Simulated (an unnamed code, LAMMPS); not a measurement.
# Ionic liquid MMIM+ methanesulfonate with water at 350 K (132 atoms): cost and accuracy of settings

Aim: see how far forces, energy, pressure and gap of ionic liquid MMIM+ methanesulfonate with water at 350 K (132 atoms) move when the settings change, and what each change costs. A setting counts as converged where the r.m.s. difference of forces stays under 1 % of the r.m.s. force.

Program: the unnamed code. Level of theory: Kohn-Sham DFT, PBE+D4, PAW (set soft_2), plane waves. Results are calculated unless marked as measured.

### Step 1. Set-up

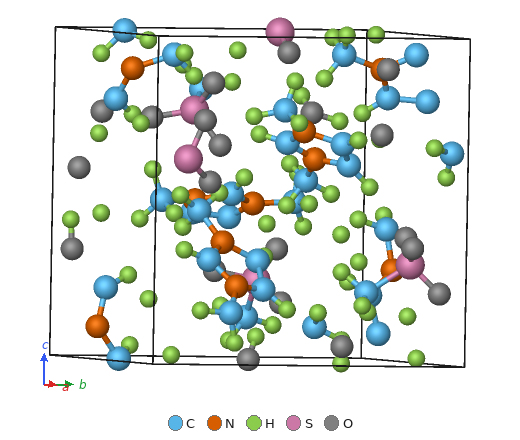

The starting structure, seen slightly off an axis (carbon blue, nitrogen orange, hydrogen green, sulfur pink, oxygen grey). Bonds to atoms that aren't drawn are left out. Some periodic images of atoms are drawn too.

The cell holds 132 atoms: 30 C, 10 N, 68 H, 5 S and 19 O. Cell: a = 11.116 Å, b = 11.116 Å, c = 11.116 Å, α = 90.0°, β = 90.0°, γ = 90.0°. 5 MMIM+, 5 methanesulfonate, 4 H2O placed at random, at 1.25 g/cm³; overlaps pushed apart, then 10 ps at 700 K with MMFF94 bonds, angles, torsions, charges and radii (Halgren, J. Comput. Chem. 17, 490 (1996)) in harmonic and 12-6 forms; SPC/E water (Berendsen, Grigera and Straatsma, J. Phys. Chem. 91, 6269 (1987)); charges of ions scaled by 0.8. Snapshot after 30 ps at 350 K and fixed volume.

Limits known from the start: The network of contacts between molecules at the start is that of the classical potential that made the cell, and needn't be the one that DFT or experiment would give. The density was typed from a rule of thumb and may lie off the real one at this temperature. Sampling is at Γ alone, for a cell whose shortest periodic width is 11 Å.

### Step 2. The classical run that made the cell

A classical potential supplies the starting structure, since it reaches far longer times than DFT.

This step: classical MD, MMFF94 bonds, angles, torsions, charges and radii (Halgren, J. Comput. Chem. 17, 490 (1996)) in harmonic and 12-6 forms; SPC/E water (Berendsen, Grigera and Straatsma, J. Phys. Chem. 91, 6269 (1987)); charges of ions scaled by 0.8 (LAMMPS 22 Jul 2025 - Update 4).

in.lmp reads:

```
# ionic liquid MMIM+ methanesulfonate with water
units real
atom_style full
boundary p p p
bond_style harmonic
angle_style harmonic
dihedral_style opls
improper_style harmonic
special_bonds lj 0 0 0.5 coul 0 0 0.75
read_data data.lmp
neigh_modify delay 0 every 1 check yes one 4000
comm_modify cutoff 12.0
timestep 0.5
thermo_style custom step time temp pe press density
thermo_modify norm yes
# push overlapping molecules apart
pair_style soft 2.6
pair_coeff * * 0.0
variable a equal ramp(1,60)
fix ad all adapt 1 pair soft a * * v_a
velocity all create 700 599228 mom yes dist gaussian
fix lim all nve/limit 0.03
fix lan all langevin 700 700 50 599229 zero yes
thermo 1000
run 3000 post no
unfix ad
pair_style lj/cut/coul/long 9.0
pair_modify mix arithmetic tail yes
pair_coeff 1 1 0.0678 3.3680   # C
pair_coeff 2 2 0.0721 3.1460   # N
pair_coeff 3 3 0.0678 3.5860   # C
pair_coeff 4 4 0.0678 3.3270   # C
pair_coeff 5 5 0.0216 2.5400   # H
pair_coeff 6 6 0.2681 3.4180   # S
# [... 22 lines left out ...]
compute msd all msd com yes
thermo 7500
fix md all nvt temp 350 350 100
run 30000 post no
print "== T350: mean square displacement over the hold $(c_msd[4]:%.2f) A^2"
unfix md
uncompute msd
write_dump all custom T350.dump id type xs ys zs modify sort id
```

Started as:

```console
lmp -in in.lmp -log none -nocite
```

Numbers of over 12 decimals in the logs are rounded to 6 here.

Output:

```text
LAMMPS (22 Jul 2025 - Update 4)
Reading data file ...
  orthogonal box = (0 0 0) to (11.11631 11.11631 11.11631)
  132 atoms
  orthogonal box = (0 0 0) to (11.11631 11.11631 11.11631)
  123 bonds
  199 angles
  145 dihedrals
  25 impropers
WARNING: Bond/angle/dihedral extent > half of periodic box length
   Step          Time           Temp          PotEng         Press         Density
         0   0              700            0.59402295     687.53431      1.2489988
      1000   500            581.10299      2.3204169      31608.78       1.2489988
      2000   1000           598.74571      2.2472211      21562.358      1.2489988
[... 46 lines left out ...]
WARNING: Bond/angle/dihedral extent > half of periodic box length
   Step          Time           Temp          PotEng         Press         Density
[... 2 lines left out ...]
     30000   29000          371.75052     -1.8666171      2911.7808      1.2489988
     37500   36500          323.54861     -1.9167894      8674.9546      1.2489988
     45000   44000          313.8432      -1.9577532     -3573.9275      1.2489988
     47000   46000          358.60569     -1.8011213      3348.4526      1.2489988
WARNING: Bond/angle/dihedral extent > half of periodic box length
== T350: mean square displacement over the hold 3.99 A^2
```

The input also reads data.lmp (atoms, bonds and types; not printed here).

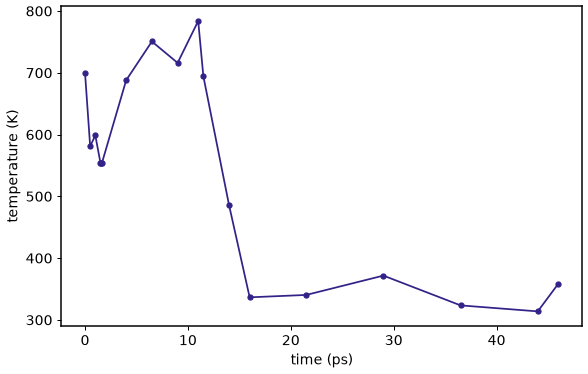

Temperature, plotted against time.

### Step 3. Plane-wave single point

The first run fixes the reference, at a cutoff of 420 eV.

input.yaml reads:

```yaml
crystal:
  lattice:
    - [11.11631, 0.0, 0.0]
    - [0.0, 11.11631, 0.0]
    - [0.0, 0.0, 11.11631]
  atoms:
    - { symbol: C, position: [0.33532, 0.11077, 0.99938] }
    - { symbol: "N", position: [0.36487, 0.0305, 0.09777] }
    - { symbol: C, position: [0.41518, 0.91536, 0.08473] }
    - { symbol: C, position: [0.43953, 0.8786, 0.20234] }
    - { symbol: "N", position: [0.38873, 0.96651, 0.27861] }
    - { symbol: C, position: [0.38456, 0.94592, 0.40237] }
    - { symbol: C, position: [0.35285, 0.05913, 0.21618] }
    - { symbol: H, position: [0.41148, 0.16202, 0.9726] }
    - { symbol: H, position: [0.26452, 0.16842, 0.03936] }
    - { symbol: H, position: [0.29901, 0.04936, 0.92812] }
    - { symbol: H, position: [0.43129, 0.88619, 0.99629] }
    - { symbol: H, position: [0.46461, 0.79868, 0.24352] }
    - { symbol: H, position: [0.29757, 0.96522, 0.44252] }
    - { symbol: H, position: [0.3971, 0.85081, 0.43222] }
    - { symbol: H, position: [0.44246, 0.01034, 0.44524] }
    - { symbol: H, position: [0.31592, 0.14289, 0.2542] }
    - { symbol: C, position: [0.5515, 0.62929, 0.5532] }
    - { symbol: "N", position: [0.66487, 0.61845, 0.62128] }
    - { symbol: C, position: [0.75972, 0.69706, 0.60629] }
    - { symbol: C, position: [0.85157, 0.64638, 0.67197] }
    - { symbol: "N", position: [0.81299, 0.53436, 0.70915] }
    - { symbol: C, position: [0.88746, 0.44789, 0.77472] }
    - { symbol: C, position: [0.70032, 0.51856, 0.67138] }
    - { symbol: H, position: [0.53247, 0.7172, 0.51235] }
    - { symbol: H, position: [0.47658, 0.60155, 0.60194] }
    - { symbol: H, position: [0.56272, 0.56549, 0.47694] }
    - { symbol: H, position: [0.74718, 0.76912, 0.53944] }
    - { symbol: H, position: [0.93875, 0.66723, 0.68644] }
    - { symbol: H, position: [0.88685, 0.47816, 0.86341] }
    - { symbol: H, position: [0.85803, 0.35773, 0.75469] }
    - { symbol: H, position: [0.9844, 0.46145, 0.73823] }
    - { symbol: H, position: [0.63767, 0.4489, 0.69508] }
    [... 94 atom lines left out ...]
    - { symbol: O, position: [0.63372, 0.42723, 0.0078] }
    - { symbol: H, position: [0.5742, 0.39557, 0.94824] }
    - { symbol: H, position: [0.58996, 0.46439, 0.07706] }
    - { symbol: O, position: [0.3106, 0.95133, 0.68752] }
    - { symbol: H, position: [0.2245, 0.97305, 0.67314] }
    - { symbol: H, position: [0.36098, 0.02584, 0.68601] }
kpoints:
  mp_grid: { grid: [1, 1, 1] }
hamiltonian:
  xc: pbe
  dispersion: d4
scf:
  occupations: { method: fixed }
output:
  forces: true
  stress: true
  populations: true
  dos:
    method: { smearing: { sigma: 0.1 } }
    de: 0.1
    projected: { site_lists: { C: [C], H: [H], "N": ["N"], O: [O], S: [S] } }
  eigenvalues: true
  write_density: true
  write_potential: true
  volumetric_format: npy
  elf: true
```

Started as:

```console
dft run input.yaml --threads 8 --pin off --max-ram 15872MiB --backend cpu --events-out ev --progress --plain --runs-dir out
```

Output:

```text
Engine: dft, x86_64-unknown-linux-gnu
Pseudopotentials: kind: paw
Pseudopotential: C, paw, valence charge 4, recommended cutoff 420 eV (normal), C.paw
Pseudopotential: N, paw, valence charge 5, recommended cutoff 420 eV (normal), N.paw
Pseudopotential: H, paw, valence charge 1, recommended cutoff 420 eV (normal), H.paw
Pseudopotential: S, paw, valence charge 6, recommended cutoff 420 eV (normal), S.paw
Pseudopotential: O, paw, valence charge 6, recommended cutoff 420 eV (normal), O.paw
Functional definition: PBE
  parameter kappa = 0.804
  parameter beta = 0.066725
  exchange = pbe_x(kappa = kappa, mu = beta*pi^2/3)
  correlation = pbe_c(beta = beta)
Crystal: 132 atoms, lattice volume = 1373.669 Å³
Basis set: ecut = 420 eV, 26961 PW (Γ), exchange–correlation on 150×150×150 points (8 copies of the dense FFT grid, shifted against one another)
Bands: 323, of which v1, the nominal top of the filled ones, is band 191 counted from 1 (190 counted from 0)
Symmetry: 1 space group operations
Space group: P1 (ITA 1), of the structure as read, at distance tolerance 1.1e-4 Å
k-points: 1
Non-local potential: C, projectors of the file, l = 0: 2, l = 1: 2, l = 2: 1
Non-local potential: N, projectors of the file, l = 0: 2, l = 1: 2, l = 2: 1
Non-local potential: H, projectors of the file, l = 0: 2, l = 1: 1
Non-local potential: S, projectors of the file, l = 0: 2, l = 1: 2, l = 2: 2
Non-local potential: O, projectors of the file, l = 0: 2, l = 1: 2, l = 2: 1
PAW form: soft (Blöchl's): semilocal exchange-correlation on the pseudo side does not see the compensation charge
PAW one-centre angular grid: C, 110 points (default); XC on 64 Gauss nodes
PAW one-centre angular grid: N, 110 points (default); XC on 64 Gauss nodes
PAW one-centre angular grid: H, 110 points (default); XC on 64 Gauss nodes
PAW one-centre angular grid: S, 110 points (default); XC on 64 Gauss nodes
PAW one-centre angular grid: O, 110 points (default); XC on 64 Gauss nodes
Initial density: superposition of atomic densities (neutral atoms: chi_scale 0, normalization atom), corrected by the library's trained network
Initial wavefunctions: pseudopotential atomic-orbital guess
Functional: x = pbe(κ = 0.804, μ = 0.219515), c = pbe(β = 0.066725)
SCF iter   1: F=—  HF=-27743.483986 eV  |F-HF|=—  |Δ(HF+E_count)|=         —  Δρ=5.99e-3  dr2=6.40e-1  ethr=1.77e-3  ⟨swp⟩=4.0  Hψ=1222  notcnv=0  defer=128
preconditioner: auto → Resta (q_TF=auto, 2.204 Å⁻¹)  ε∞=2.5  [insulator: Δε(μ)=3.599 eV  Ē_g=15.758 eV  n_scr=250 (ndim 8)  ℏωp=19.2 eV  f_vac=0.213  ε∞_Penn≈2.5]
SCF iter   2: F=—  HF=-27743.317489 eV  |F-HF|=—  |Δ(HF+E_count)|=   1.66e-1  Δρ=2.85e-3  dr2=1.37e-1  ethr=1.68e-4  ⟨swp⟩=3.0  Hψ=561  notcnv=0  defer=130
SCF iter   3: F=—  HF=-27743.308391 eV  |F-HF|=—  |Δ(HF+E_count)|=   9.10e-3  Δρ=1.35e-3  dr2=3.96e-2  ethr=3.58e-5  ⟨swp⟩=2.0  Hψ=377  notcnv=0  defer=130
SCF iter   4: F=—  HF=-27743.300767 eV  |F-HF|=—  |Δ(HF+E_count)|=   7.62e-3  Δρ=4.44e-4  dr2=4.31e-3  ethr=1.04e-5  ⟨swp⟩=3.0  Hψ=384  notcnv=0  defer=130
SCF iter   5: F=—  HF=-27743.300167 eV  |F-HF|=—  |Δ(HF+E_count)|=   5.99e-4  Δρ=3.00e-4  dr2=1.18e-3  ethr=1.13e-6  ⟨swp⟩=2.0  Hψ=561  notcnv=0  defer=130
SCF iter   6: F=—  HF=-27743.300005 eV  |F-HF|=—  |Δ(HF+E_count)|=   1.63e-4  Δρ=1.03e-4  dr2=1.35e-4  ethr=3.08e-7  ⟨swp⟩=2.0  Hψ=387  notcnv=0  defer=128
SCF iter   7: F=—  HF=-27743.300025 eV  |F-HF|=—  |Δ(HF+E_count)|=   2.05e-5  Δρ=3.66e-5  dr2=1.79e-5  ethr=3.54e-8  ⟨swp⟩=2.0  Hψ=384  notcnv=0  defer=128
SCF iter   8: F=—  HF=-27743.298495 eV  |F-HF|=—  |Δ(HF+E_count)|=   1.53e-3  Δρ=1.42e-5  dr2=2.45e-6  ethr=4.68e-9  ⟨swp⟩=2.0  Hψ=386  notcnv=0  defer=126
SCF iter   9: F=—  HF=-27743.298496 eV  |F-HF|=—  |Δ(HF+E_count)|=   8.35e-7  Δρ=5.09e-6  dr2=3.40e-7  ethr=6.41e-10  ⟨swp⟩=2.0  Hψ=385  notcnv=0  defer=126
SCF iter  10: F=-27743.298496 eV  HF=-27743.298496 eV  |F-HF|=3.55e-8  |Δ(HF+E_count)|=   2.07e-7  Δρ=2.49e-6  dr2=8.41e-8  ethr=2.62e-11  ⟨swp⟩=22.0  Hψ=3156  notcnv=0
SCF 1 converged in 10 iterations: F = -27743.298496 eV  dr2 = 8.41e-8
  greatest PAW one-centre occupation: 0.880 electrons in one spin orbital (limit 2), on the O atom at site 83 (counted from 0), in its partial waves of l = 0
SCF converged after 10 iterations
Free energy (F): -27743.298496 eV
Harris-Foulkes:  -27743.298496 eV  (|F-HF|=3.55e-8)
Internal energy: -27743.298496 eV  (E = F + TS)
E sigma→0 (E₀):  -27743.298496 eV
Fermi energy:    0.572368 eV
--- Per-component energies (eV) ---
  E_band       = -2981.092953
  E_kinetic    = 8959.097642
  E_local      = -28316.686275  (includes V_loc(G=0)·N_el)
  E_nonlocal   = 2444.912646
  E_hartree    = 10332.301761
  E_xc         = -4540.235885
  E_vxc        = -5560.566006  (∫ρ·V_xc dr)
  E_paw        = -10317.574082  (= ΣΔE_a)
  E_vpaw       = -1172.411652  (= ΣTr[D̂ρ^β])
  E_aug_tail   = -0.043957  (compensation charges beyond the density's cutoff)
  E_ewald      = -6297.619815
  E_disp       = -7.450531  (pairwise vdW)
  E_smearing   = -0.000000  (= −TS)
  E_closure    = -0.000000  (closes the sum)
  Σ components = -27743.298496   (vs F -27743.298496, Δ=0.00e0)
--- Forces (eV/Å), atoms counted from 1 ---
  atom   1  C     -1.78333447    -1.18796191     0.46278445
  atom   2  N      0.61957713    -0.30184027     0.91106522
  atom   3  C     -0.06795513     1.74320792     2.91114864
  atom   4  C     -2.04698662     1.92795138    -1.47974878
  atom   5  N      1.54734765    -2.45547775    -1.48947716
  atom   6  C     -0.77666331    -0.16531981     2.61758429
  atom   7  C     -0.80089474     0.79357560    -1.30637341
  atom   8  H      0.78461118     0.56129651    -0.49284215
  atom   9  H      0.16318370     0.04296310    -0.77165093
  atom  10  H      0.22244369     1.01942096     0.17666254
  atom  11  H      0.22763335    -0.82974452    -0.98950990
  atom  12  H      0.72147125    -1.71739304     0.40843602
  atom  13  H     -0.67153313     0.30695155    -0.34996546
  atom  14  H      0.62149884     0.76207506    -0.73713295
[...]
atom 131  H      0.99638596     0.39326146    -0.07167560
  atom 132  H     -1.27439591    -0.54872145     0.13653952
  max |Σ_I F_I| component: 8.78e-5 eV/Å
--- Stress (GPa, compression-positive) ---
        2.617389       1.195169       0.772618
        1.195169       2.427124      -0.491203
        0.772617      -0.491203       3.471712
  P = ⅓ Tr σ = 2.8387 GPa (28.387 kbar)
--- Band table (eV) ---
  k-point 0: bands = ["-22.6424", "-22.2548", "-22.1277", "-22.0209", [... 307 levels ...], "11.1638", "11.1922", "11.2918", "11.3420", "11.3608", "11.3789", "11.4557", "11.5017", "11.5564", "11.6229", "11.6382", "11.7209"]
--- Löwdin populations: 132 sites ---
  site symbol       q [e]
     0      C      4.3328
     1      N      4.9487
     2      C      4.0719
[...]
131      H      0.6086
  spilling = 0.017349 (of n_electrons = 382.000000)
```

Elapsed: 7.3 s, on 8 threads of Intel Xeon Platinum 8488C (Sapphire Rapids), shared host; peak memory 1.7 GiB.

Numbers from this run:

| Property | Result |
| --- | --- |
| free energy | -27743.2985 eV |
| free energy per atom | -210.1765 eV/atom |
| SCF cycles | 10 |
| pressure | 2.839 GPa |
| r.m.s. force component | 1.096 eV/Å |
| longest force | 5.765 eV/Å |
| Fermi energy | 0.5724 eV |
| gap (highest filled to lowest empty level) | 2.908 eV |
| spilling of the projection | 0.01735 |

The r.m.s. force component of 1.1 eV/Å and the pressure of 2.8 GPa set the scale for the differences below.

### Step 4. Cutoff 350 eV

The basis is cut, and this run measures the price in accuracy. It goes from 420 to 350 eV.

input.yaml, as its differences from that of step 3:

```diff
@@ -23,5 +23,3 @@
   eigenvalues: true
-  write_density: true
-  write_potential: true
-  volumetric_format: npy
-  elf: true
+basis:
+  ecutwfc: "350 eV"
```

Output:

```text
Warning: basis.ecutwfc = 350 eV is below the records' recommended 420 eV, and the density's cutoff is lower with it unless basis.ecutrho_ratio is high enough to keep the records' density cutoff: compare with a run at a higher cutoff
[...]
Crystal: 132 atoms, lattice volume = 1373.669 Å³
Basis set: ecut = 350 eV, 20341 PW (Γ), exchange–correlation on 144×144×144 points (8 copies of the dense FFT grid, shifted against one another)
Bands: 323, of which v1, the nominal top of the filled ones, is band 191 counted from 1 (190 counted from 0)
Symmetry: 1 space group operations
[...]
k-points: 1
[...]
SCF iter   1: F=—  HF=-27739.544792 eV  |F-HF|=—  |Δ(HF+E_count)|=         —  Δρ=6.66e-3  dr2=6.45e-1  ethr=1.77e-3  ⟨swp⟩=4.0  Hψ=1222  notcnv=0  defer=128
[...]
SCF iter   9: F=—  HF=-27739.402063 eV  |F-HF|=—  |Δ(HF+E_count)|=   7.35e-7  Δρ=4.44e-6  dr2=2.67e-7  ethr=6.72e-10  ⟨swp⟩=2.0  Hψ=386  notcnv=0  defer=126
SCF iter  10: F=-27739.402063 eV  HF=-27739.402063 eV  |F-HF|=2.35e-8  |Δ(HF+E_count)|=   2.01e-7  Δρ=2.14e-6  dr2=6.41e-8  ethr=2.62e-11  ⟨swp⟩=17.0  Hψ=2297  notcnv=0
SCF 1 converged in 10 iterations: F = -27739.402063 eV  dr2 = 6.41e-8
[...]
SCF converged after 10 iterations
Free energy (F): -27739.402063 eV
[...]
Internal energy: -27739.402063 eV  (E = F + TS)
E sigma→0 (E₀):  -27739.402063 eV
Fermi energy:    0.573374 eV
[...]
Σ components = -27739.402063   (vs F -27739.402063, Δ=0.00e0)
--- Forces (eV/Å), atoms counted from 1 ---
  atom   1  C     -1.76990833    -1.20697605     0.48376323
  atom   2  N      0.61705475    -0.29264135     0.88372132
  atom   3  C     -0.07065137     1.74134562     2.90872438
  atom   4  C     -2.03933494     1.92360884    -1.47851230
[...]
atom 132  H     -1.26727483    -0.53907582     0.13464696
  max |Σ_I F_I| component: 5.37e-5 eV/Å
--- Stress (GPa, compression-positive) ---
        2.756611       1.192632       0.794489
        1.192633       2.584921      -0.510515
        0.794489      -0.510516       3.602673
  P = ⅓ Tr σ = 2.9814 GPa (29.814 kbar)
--- Band table (eV) ---
[...]
--- Löwdin populations: 132 sites ---
  site symbol       q [e]
     0      C      4.3333
     1      N      4.9495
     2      C      4.0719
[...]
131      H      0.6070
  spilling = 0.017246 (of n_electrons = 382.000000)
```

Wall time 5.8 s (8 threads); peak memory 1.5 GiB; 39 s of CPU time.

The program notes that the cutoff lies under the one recommended for these potentials.

Forces differ from the reference by 21 meV/Å r.m.s., 1.9 % of their size, over a tolerance of 1 %; the energy by +30 meV/atom, the pressure by +0.14 GPa and the gap by +0.0052 eV.

(Part 1 of 3 ends here.)

[Logs are printed without paths, hosts, clocks, repeated set-up lines and the standing remarks that a program may print on its own settings, such as how far it seeks lower states.]

[Hosts, paths, dates, database ids (printed as entryN), source tags and the programs' standing remarks are cut or masked in the printed files.]

[The MMFF94 radii named for the starting cell were scaled by 0.96; in molecules described by MMFF94, hydrogen bound to N, O or S took a small fixed 12-6 site in their place.]
